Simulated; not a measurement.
**Run report: Pd2B, geometry relaxation (part 1 of 2)**

- system: Pd2B (Pnnm, 6 atoms in the cell)
- method: DFT r2SCAN, scalar-relativistic, plane waves, PAW, no spin polarisation

The structure derives from an entry of the Crystallography Open Database. It belongs to a series of runs on one base structure; here: volume × 1.03, shape and atoms relaxed.

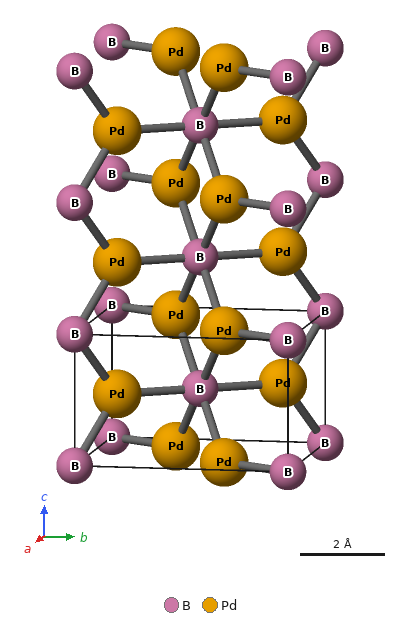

**Figure 1.** The input geometry (ball-and-stick view of the cell of the calculation, repeated 1 × 1 × 3, seen slightly off an axis). An atom can appear more than once, as a periodic image. Near neighbours in the periodic cell (some may lie outside the picture): B has 6 Pd at 2.13 to 2.16 Å; Pd has 3 B at 2.13 to 2.16 Å.

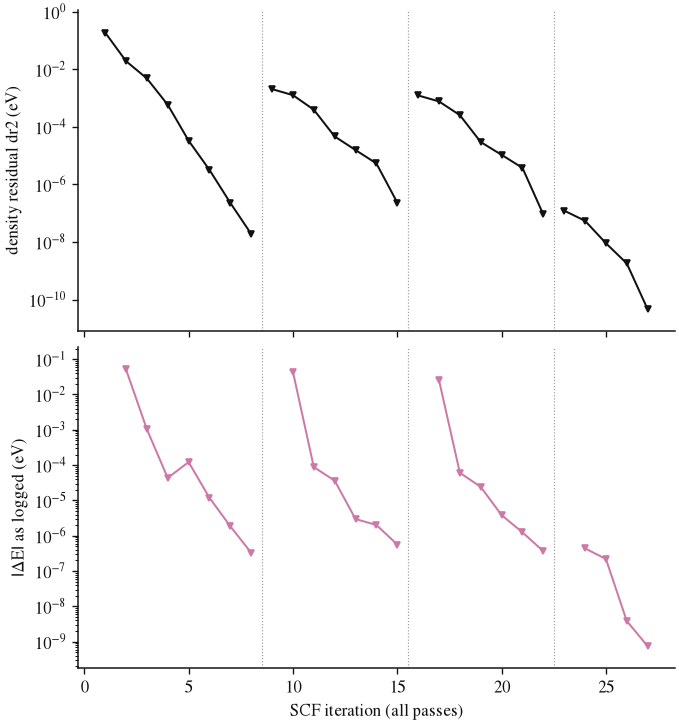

**Figure 2.** Convergence of the self-consistent field: density residual dr2 and size of the energy change against the SCF iteration. The dotted lines part the SCF passes of the relaxation: geometry steps, rejected trials and re-solves on a re-selected basis. The passes take 8, 7, 7 and 5 iterations.

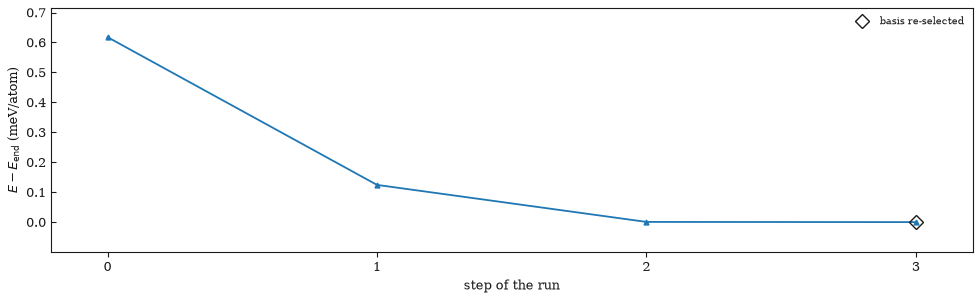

**Figure 3.** Progress of the relaxation, step by step (the first geometry is step 0 here and step 1 in the log).

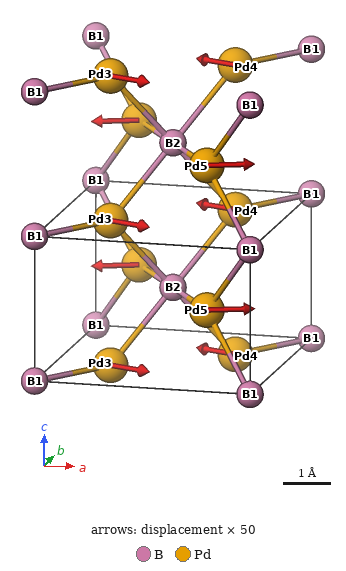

**Figure 4.** The starting structure with the displacements (without the part carried along by the change of the cell) as red arrows, magnified 50 times (ball-and-stick view of the cell of the calculation, repeated 1 × 1 × 2, seen slightly off an axis). Over 2 geometry steps the energy falls by 0.6 meV per atom. Largest force component: 0.11 eV/Å at the start, 0.0033 eV/Å at the end. Pressure: −5.50 GPa at the start and −4.98 GPa at the end. The largest moves relative to the cell, 0.021 Å, are those of Pd3, Pd4, Pd5 and Pd6. B stays in place. The drawn cell changes at constant volume: a 4.754 → 4.767 Å (+0.3 %), b 5.189 → 5.174 Å (−0.3 %), c 3.178 → 3.179 Å (0.0 %). Distances before and after: B1–Pd5 2.130 → 2.124 Å. The space group stays Pnnm (No. 58). A last SCF at the same geometry on a re-selected plane-wave basis shifts the energy by next to nothing (0.0 meV per atom). (Atoms are counted from 1 in the order of the input.)

The input that produced these results follows, with the program's output.

### Input
```yaml
crystal:
  lattice:
    - [4.7538257111, 0.0, 0.0]
    - [0.0, 5.1891612107, 0.0]
    - [0.0, 0.0, 3.178227607]
  atoms:
    - { symbol: B, position: [0.0, 0.0, 0.0] }
    - { symbol: B, position: [0.5, 0.5, 0.5] }
    - { symbol: Pd, position: [0.2550406085, 0.3437342713, 0.0] }
    - { symbol: Pd, position: [0.7449593915, 0.6562657287, 0.0] }
    - { symbol: Pd, position: [0.7550406085, 0.1562657287, 0.5] }
    - { symbol: Pd, position: [0.2449593915, 0.8437342713, 0.5] }
basis:
  ecutwfc: 500
kpoints:
  mp_grid: { grid: [8, 8, 12] }
hamiltonian:
  xc: r2scan
scf:
  occupations: { method: gaussian, width: 0.1 }
output:
  forces: true
  stress: true
  eigenvalues: true
relax:
  adjacent_minimum: "off"
  f_tol: 0.01
  max_steps: 30
  cell: { stress_tol: 0.1, fix: [volume] }
```

Launched with:
```bash
dft run input.yaml --threads 1 --pin off --max-ram 2560MiB --backend cpu --events-out ev --progress --plain --runs-dir out
```

### The program's output
```
Engine: dft, aarch64-unknown-linux-gnu
Pseudopotentials: kind: paw
Pseudopotential: B, paw, valence charge 3, recommended cutoff 500 eV (meta_gga), B.paw
Pseudopotential: Pd, paw, valence charge 18, recommended cutoff 500 eV (meta_gga), Pd.paw
Functional definition: r2SCAN
  parameter k0 = 0.174
  parameter k1 = 0.065
  parameter a1 = 4.9479
  exchange = r2scan_x(k0 = k0, k1 = k1, a1 = a1)
  correlation = r2scan_c
Crystal: 6 atoms, lattice volume = 78.402 Å³
Basis set: ecut = 500 eV, 1993 PW (Γ), exchange–correlation on 144×160×96 points (64 copies of the dense FFT grid, shifted against one another)
Bands: 47, of which v1, the nominal top of the filled ones, is band 39 counted from 1 (38 counted from 0)
Symmetry: 8 space group operations
Space group: Pnnm (ITA 58), of the structure as read, at distance tolerance 4.3e-5 Å
k-points: 175 of 768
Non-local potential: B, projectors of the file, l = 0: 2, l = 1: 2, l = 2: 1
Non-local potential: Pd, projectors of the file, l = 0: 2, l = 1: 2, l = 2: 2, l = 3: 1
PAW form: soft (Blöchl's): semilocal exchange-correlation on the pseudo side does not see the compensation charge
PAW frozen core: B, regenerated for the run's functional (the file was generated under x = pbe(κ = 0.804, μ = 0.2195149727645171), c = pbe(β = 0.06672455060314922))
PAW frozen core: Pd, regenerated for the run's functional (the file was generated under x = pbe(κ = 0.804, μ = 0.2195149727645171), c = pbe(β = 0.06672455060314922))
PAW one-centre angular grid: B, 302 points (default); XC on 160 Gauss nodes
PAW one-centre angular grid: Pd, 590 points (default); XC on 160 Gauss nodes
Initial density: superposition of atomic densities (neutral atoms: chi_scale 0, normalization atom), corrected by the library's trained network
Initial wavefunctions: pseudopotential atomic-orbital guess
Functional: x = r2scan, c = r2scan; τ floored in thin density (d = 2e-4 eV/Å³)
SCF iter   1: F=—  HF=-28257.689099 eV  |F-HF|=—  |Δ(HF+E_count)|=         —  Δρ=1.72e-2  dr2=1.91e-1  dr2_τ=1.55e-1  ethr=1.77e-3  ⟨swp⟩=5.5  Hψ=30280  notcnv=0  defer=90
preconditioner: auto → Kerker (q_TF=auto, 2.726 Å⁻¹)  [metal: Δε(μ)=0.006 eV  Ē_g=8.666 eV  σ=0.100 eV  W_gap=0.03  n_scr=30 (ndim 8)  ℏωp=28.4 eV  f_vac=0.000  D(μ)=1.74/eV (n_scr^D=10)]
SCF iter   2: F=—  HF=-28257.740434 eV  |F-HF|=—  |Δ(HF+E_count)|=   5.13e-2  Δρ=7.96e-3  dr2=1.94e-2  dr2_τ=3.95e-3  ethr=2.45e-4  ⟨swp⟩=2.5  Hψ=13705  notcnv=0  defer=372
SCF iter   3: F=—  HF=-28257.741473 eV  |F-HF|=—  |Δ(HF+E_count)|=   1.04e-3  Δρ=3.15e-3  dr2=4.84e-3  dr2_τ=2.70e-4  ethr=2.48e-5  ⟨swp⟩=2.7  Hψ=13573  notcnv=0  defer=372
SCF iter   4: F=—  HF=-28257.741430 eV  |F-HF|=—  |Δ(HF+E_count)|=   4.34e-5  Δρ=6.82e-4  dr2=5.89e-4  dr2_τ=9.45e-6  ethr=6.21e-6  ⟨swp⟩=2.3  Hψ=11162  notcnv=0  defer=372
SCF iter   5: F=—  HF=-28257.741551 eV  |F-HF|=—  |Δ(HF+E_count)|=   1.22e-4  Δρ=1.87e-4  dr2=3.34e-5  dr2_τ=2.61e-6  ethr=7.56e-7  ⟨swp⟩=2.0  Hψ=11838  notcnv=0  defer=372
SCF iter   6: F=—  HF=-28257.741563 eV  |F-HF|=—  |Δ(HF+E_count)|=   1.19e-5  Δρ=5.67e-5  dr2=3.21e-6  dr2_τ=1.14e-7  ethr=4.29e-8  ⟨swp⟩=2.0  Hψ=11782  notcnv=0  defer=372
SCF iter   7: F=—  HF=-28257.741565 eV  |F-HF|=—  |Δ(HF+E_count)|=   1.86e-6  Δρ=1.75e-5  dr2=2.29e-7  dr2_τ=4.71e-9  ethr=4.12e-9  ⟨swp⟩=2.0  Hψ=11841  notcnv=0  defer=372
SCF iter   8: F=-28257.741565 eV  HF=-28257.741565 eV  |F-HF|=7.54e-9  |Δ(HF+E_count)|=   3.30e-7  Δρ=5.05e-6  dr2=1.90e-8  dr2_τ=4.59e-10  ethr=1.28e-10  ⟨swp⟩=9.1  Hψ=32041  notcnv=0
SCF 1 converged in 8 iterations: F = -28257.741565 eV  dr2 = 1.90e-8
  greatest PAW one-centre occupation: 1.003 electrons in one spin orbital (limit 2), on the Pd atom at site 5 (counted from 0), in its partial waves of l = 0
relax step   1: F+E_penalty+E_count = -28257.74156548 eV  Δ(F+E_penalty+E_count) = +0.000e0 eV  max|allowed force component| = 1.087e-1 eV/Å  Δτ_max = 0.0000 Å  P = -5.497 GPa  Ω = 78.402 Å³  fix = [volume]  reactions: volume -5.497 GPa  (8 SCF iters, dr2 threshold 1.00e-7 eV, accepted)
Basis set: ecut = 500 eV, 2001 PW (Γ), exchange–correlation on 144×160×96 points (64 copies of the dense FFT grid, shifted against one another)
Initial density: handed on by an earlier stage of this run
Initial wavefunctions: those handed on with the density
iter 1 solved again at ethr=2.68e-6 eV; its pass at ethr=3.10e-3 eV (dr2=2.09e-3 eV) is discarded
SCF iter   1: F=—  HF=-28257.700548 eV  |F-HF|=—  |Δ(HF+E_count)|=         —  Δρ=2.49e-3  dr2=2.06e-3  dr2_τ=6.57e-2  ethr=2.68e-6  ⟨swp⟩=2.9  Hψ=34147  notcnv=0
preconditioner: auto → Kerker (q_TF=auto, 2.726 Å⁻¹)  [metal: Δε(μ)=0.023 eV  Ē_g=8.626 eV  σ=0.100 eV  W_gap=0.13  n_scr=30 (ndim 8)  ℏωp=28.4 eV  f_vac=0.000  D(μ)=1.76/eV (n_scr^D=10)]
SCF iter   2: F=—  HF=-28257.744572 eV  |F-HF|=—  |Δ(HF+E_count)|=   4.40e-2  Δρ=1.48e-3  dr2=1.27e-3  dr2_τ=4.54e-5  ethr=2.65e-6  ⟨swp⟩=2.0  Hψ=15082  notcnv=0
SCF iter   3: F=—  HF=-28257.744484 eV  |F-HF|=—  |Δ(HF+E_count)|=   8.81e-5  Δρ=8.09e-4  dr2=3.96e-4  dr2_τ=3.28e-5  ethr=1.63e-6  ⟨swp⟩=1.5  Hψ=9883  notcnv=0
SCF iter   4: F=—  HF=-28257.744520 eV  |F-HF|=—  |Δ(HF+E_count)|=   3.65e-5  Δρ=3.04e-4  dr2=4.66e-5  dr2_τ=2.84e-6  ethr=5.07e-7  ⟨swp⟩=2.0  Hψ=11158  notcnv=0
SCF iter   5: F=—  HF=-28257.744523 eV  |F-HF|=—  |Δ(HF+E_count)|=   2.98e-6  Δρ=1.67e-4  dr2=1.57e-5  dr2_τ=4.58e-7  ethr=5.97e-8  ⟨swp⟩=2.0  Hψ=12629  notcnv=0
SCF iter   6: F=—  HF=-28257.744525 eV  |F-HF|=—  |Δ(HF+E_count)|=   2.02e-6  Δρ=8.74e-5  dr2=5.38e-6  dr2_τ=1.02e-7  ethr=2.02e-8  ⟨swp⟩=1.0  Hψ=8225  notcnv=0
SCF iter   7: F=-28257.744526 eV  HF=-28257.744526 eV  |F-HF|=2.99e-8  |Δ(HF+E_count)|=   5.66e-7  Δρ=1.76e-5  dr2=2.35e-7  dr2_τ=9.28e-9  ethr=7.69e-10  ⟨swp⟩=3.0  Hψ=31176  notcnv=0
the search or the solves at the SCF's close seem to have found levels that the self-consistency loop had missed (the run counts 1). By its estimate they hold under 1e-12 electrons; where the run keeps them, the occupations were computed again with them
SCF 2 converged in 7 iterations: F = -28257.744526 eV  dr2 = 2.35e-7
relax step   2: F+E_penalty+E_count = -28257.74452600 eV  Δ(F+E_penalty+E_count) = -2.961e-3 eV  max|allowed force component| = 4.249e-2 eV/Å  Δτ_max = 0.0120 Å  P = -5.197 GPa  Ω = 78.402 Å³  fix = [volume]  reactions: volume -5.197 GPa  (7 SCF iters, dr2 threshold 6.00e-7 eV, accepted)
Basis set: ecut = 500 eV, 1977 PW (Γ), exchange–correlation on 144×160×96 points (64 copies of the dense FFT grid, shifted against one another)
iter 1 solved again at ethr=1.66e-6 eV; its pass at ethr=3.10e-3 eV (dr2=1.30e-3 eV) is discarded
```

Timing: the r2SCAN fixed-volume relaxation behind this (6 atoms in its input) took 6 min (wall time) on one thread of Arm Neoverse V1, with a peak memory of 0.9 GiB. The host was shared with other jobs. The program was a development build.
